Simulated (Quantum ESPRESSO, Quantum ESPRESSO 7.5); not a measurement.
**Cu(111): thickness series by an ASE script**

Aim: how the work function and the surface energy of Cu(111) settle with the number of layers.

Main program and level: Quantum ESPRESSO 7.5; plane-wave DFT, PBE, GBRV ultrasoft pseudopotentials.

**Measured values to reproduce.**

For Cu (clean (111) face), “Anisotropic work function of elemental crystals” (2019, arxiv:1902.07811) quotes earlier work: work function (clean (111) face) 4.9 eV.

Report form: the programs' logs are mostly left out.

## Step 1: Set-up

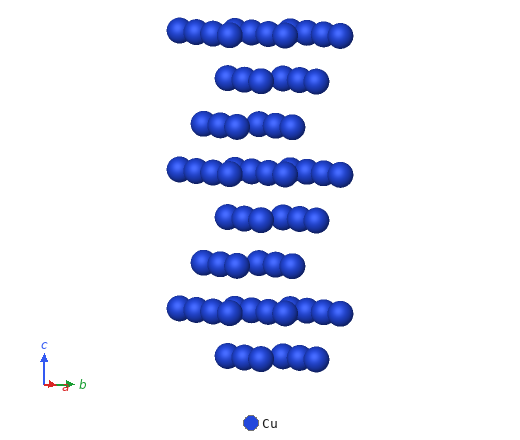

The starting structure, seen from the side, with the c axis up (copper blue). 3×2×1 cells are drawn. Some periodic images of atoms are drawn too.

The cell holds 8 atoms: 8 Cu. Cell: a = 2.553 Å, b = 2.553 Å, c = 29.590 Å, α = 90.0°, β = 90.0°, γ = 60.0°. It derives from Cu. Vacuum lies along c.

As a file:

```
CELL_PARAMETERS angstrom
2.55266 0.00000 0.00000
1.27633 2.21066 0.00000
0.00000 0.00000 29.58964
ATOMIC_POSITIONS crystal
Cu 0.66667 0.66667 0.25347
Cu 0.00000 0.00000 0.32391
Cu 0.33333 0.33333 0.39434
Cu 0.66667 0.66667 0.46478
Cu 0.00000 0.00000 0.53522
Cu 0.33333 0.33333 0.60566
Cu 0.66667 0.66667 0.67609
Cu 0.00000 0.00000 0.74653
```

## Step 2: Running the series

ASE writes the inputs, starts pw.x and reads the results. Under ESM bc1 the zero of energy of a symmetric slab is the vacuum, so the work function is minus the Fermi level.

run.py

```python
import json
import numpy as np
from ase.build import fcc111
from ase.calculators.espresso import Espresso, EspressoProfile

profile = EspressoProfile(command='mpirun -n 4 pw.x -nk 4', pseudo_dir='../pseudo')
pseudopotentials = {'Cu': 'cu_pbe_v1.2.uspp.F.UPF'}
system = {'ecutwfc': 40, 'ecutrho': 200, 'occupations': 'smearing', 'smearing': 'mv', 'degauss': 0.02}


def calculator(name, kpts, **extra):
    data = dict(control=dict(tprnfor=True, verbosity='high', disk_io='none'),
                system=system | extra,
                electrons=dict(conv_thr=1e-07, mixing_beta=0.4, mixing_mode='local-TF',
                               electron_maxstep=100))
    return Espresso(profile=profile, directory=name, pseudopotentials=pseudopotentials, kpts=kpts, input_data=data)


def centre(atoms):
    z = atoms.positions[:, 2]
    atoms.positions[:, 2] -= (z.max() + z.min()) / 2  # ESM wants the slab about z = 0
    return atoms


rows = []
for n in [3, 4, 5, 6, 7, 8]:
    slab = centre(fcc111('Cu', size=(1, 1, n), a=3.61, vacuum=7.5, periodic=True))
    slab.set_initial_magnetic_moments([0.0] * n)
    slab.calc = calculator(f'n{n}', (12, 12, 1), assume_isolated='esm', esm_bc='bc1')
    energy = slab.get_potential_energy()
    work = -slab.calc.get_fermi_level()
    force = slab.get_forces()[-1, 2]
    rows.append([n, energy, work, force])
    print(f'{n} layers: E = {energy:.5f} eV, work function {work:.3f} eV, force on the top atom {force:+.3f} eV/A')

n, energy = np.array(rows)[:, :2].T
slope, offset = np.polyfit(n[1:], energy[1:], 1)
area = np.linalg.norm(np.cross(*slab.cell[:2]))
gamma = offset / (2 * area) * 16.0218
print(f'bulk energy from the slope {slope:.5f} eV an atom; unrelaxed surface energy {gamma:.3f} J/m^2')
json.dump(dict(rows=rows, slope=slope, gamma=gamma), open('result.json', 'w'))
```

Command:

```sh
> OMP_NUM_THREADS=1 python run.py
```

It took 8 min on 4 MPI ranks of Arm Neoverse V2, shared host; peak memory 0.7 GiB.

Read from the output:

```
surface energy                     : 1.279 J/m²
work function of the thickest slab : 4.794 eV
```

The work function by layers:

```
layers  work function (eV)
  3.00                4.79
  4.00                4.79
  5.00                4.78
  6.00                4.75
  7.00                4.84
  8.00                4.79
```

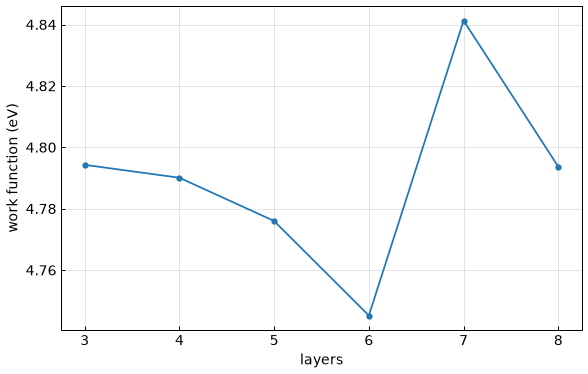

Work function, plotted against layers.

The force on the top atom along the normal by layers:

```
layers  force on the top atom along the normal (eV/Å)
  3.00                                       -0.00754
  4.00                                         0.0127
  5.00                                        0.00906
  6.00                                         0.0120
  7.00                                         0.0296
  8.00                                         0.0252
```

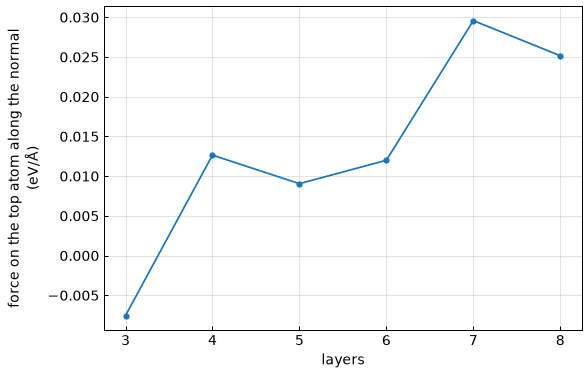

Force on the top atom along the normal against layers.

Energy less the bulk line's slope against layers:

```
layers  energy less the bulk line's slope (meV)
  3.00                                      933
  4.00                                      895
  5.00                                      914
  6.00                                      899
  7.00                                      892
  8.00                                      905
```

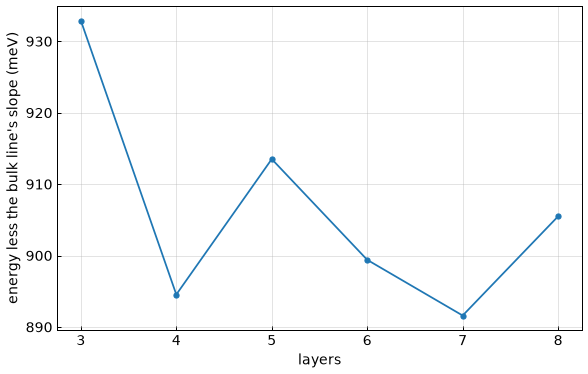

Energy less the bulk line's slope, plotted against layers.

## Step 3: Running the series: RPBE, GBRV ultrasoft

Level of this step: plane-wave DFT, RPBE, GBRV ultrasoft pseudopotentials made under PBE (Quantum ESPRESSO 7.5). input_dft overrides the functional of the files.

run.py is the input of step 2 with these lines changed:

```diff
@@ -7,3 +7,3 @@
 pseudopotentials = {'Cu': 'cu_pbe_v1.2.uspp.F.UPF'}
-system = {'ecutwfc': 40, 'ecutrho': 200, 'occupations': 'smearing', 'smearing': 'mv', 'degauss': 0.02}
+system = {'ecutwfc': 40, 'ecutrho': 200, 'input_dft': 'rpbe', 'occupations': 'smearing', 'smearing': 'mv', 'degauss': 0.02}
```

Command:

```sh
> OMP_NUM_THREADS=1 python run.py
```

The job ended after 8.2 min (4 MPI ranks; peak memory 0.7 GiB).

This step gave:

```
surface energy                     : 1.048 J/m²
work function of the thickest slab : 4.620 eV
```

Work function against layers:

```
layers  work function (eV)
  3.00                4.62
  4.00                4.62
  5.00                4.60
  6.00                4.57
  7.00                4.67
  8.00                4.62
```

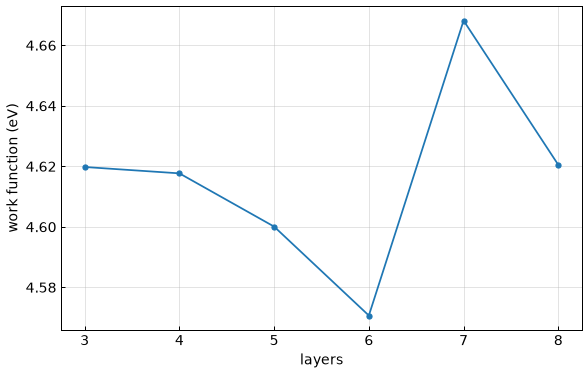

Work function, plotted against layers.

Table of force on the top atom along the normal by layers:

```
layers  force on the top atom along the normal (eV/Å)
  3.00                                          0.178
  4.00                                          0.183
  5.00                                          0.182
  6.00                                          0.186
  7.00                                          0.219
  8.00                                          0.194
```

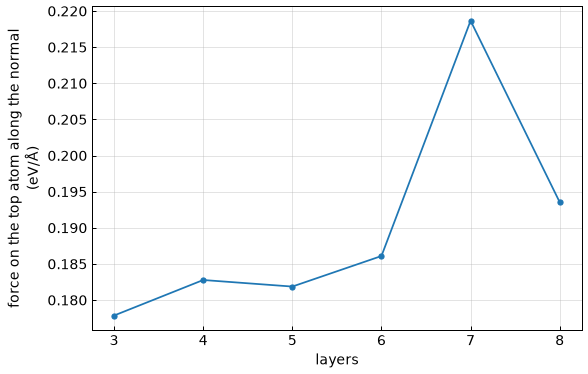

Force on the top atom along the normal, plotted against layers.

The energy less the bulk line's slope by layers:

```
layers  energy less the bulk line's slope (meV)
  3.00                                      771
  4.00                                      732
  5.00                                      751
  6.00                                      737
  7.00                                      729
  8.00                                      743
```

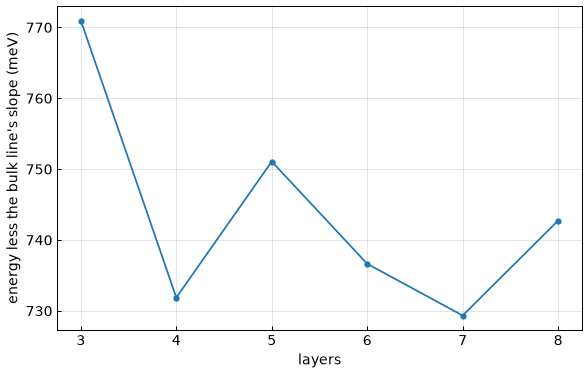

Energy less the bulk line's slope against layers.

## Step 4: Worked from the printed numbers

γ = (E_N − N e_bulk)/(2A). The excess of the thickest slab is 0.905 eV and A = 5.643 Å²: 0.905/(2 × 5.643) × 16.02 = 1.29 J/m² (1 eV/Å² = 16.02 J/m²); the fit's intercept gives 1.28.

## Step 5: Outcome

```
work function of the thickest slab, PBE, GBRV ultrasoft                   : 4.79 eV
unrelaxed surface energy, PBE, GBRV ultrasoft                             : 1.28 J/m²
work function of the thickest slab, RPBE, GBRV ultrasoft (made under PBE) : 4.62 eV
unrelaxed surface energy, RPBE, GBRV ultrasoft (made under PBE)           : 1.05 J/m²
```

In words: The thickest slab gives a work function of 4.79 eV and the series an unrelaxed surface energy of 1.28 J/m² (PBE, GBRV ultrasoft). The work function swings by 0.10 eV over 3 to 8 layers and by 0.05 eV over the last step; confined states crossing the Fermi level and the finite mesh both contribute. From 3 layers on it stays within 0.1 eV. The top atom feels almost no force. The slabs are cut from the bulk at the tabulated lattice constant and not relaxed; the surface energy comes from a straight line through the energies of all but the thinnest slab.

Calculation against experiment:

| quantity | measured | PBE, GBRV | RPBE, GBRV (made under PBE) |
| --- | --- | --- | --- |
| work function (clean (111) face) (eV) | 4.9 | 4.79 (-0.11 eV) | 4.62 (-0.28 eV) |

Measured values from arxiv:1902.07811 (2019).

Verdict: The grades are ours: good and fair within 3 and 7 % for the work function. Other measurements of the same face can differ from the value quoted by 0.1 to 0.2 eV.

[Logs are printed without paths, hosts, clocks, repeated set-up lines and the standing remarks that a program may print on its own settings, such as how far it seeks lower states.]

[Hosts, paths, dates, database ids (printed as entryN), source tags and the programs' standing remarks are cut or masked in the printed files.]

[Maps of the electrostatic potential energy from the unnamed code leave out the sawtooth potential of an applied field or a dipole correction, so their vacuum need not be flat; planar profiles and work functions include it.]
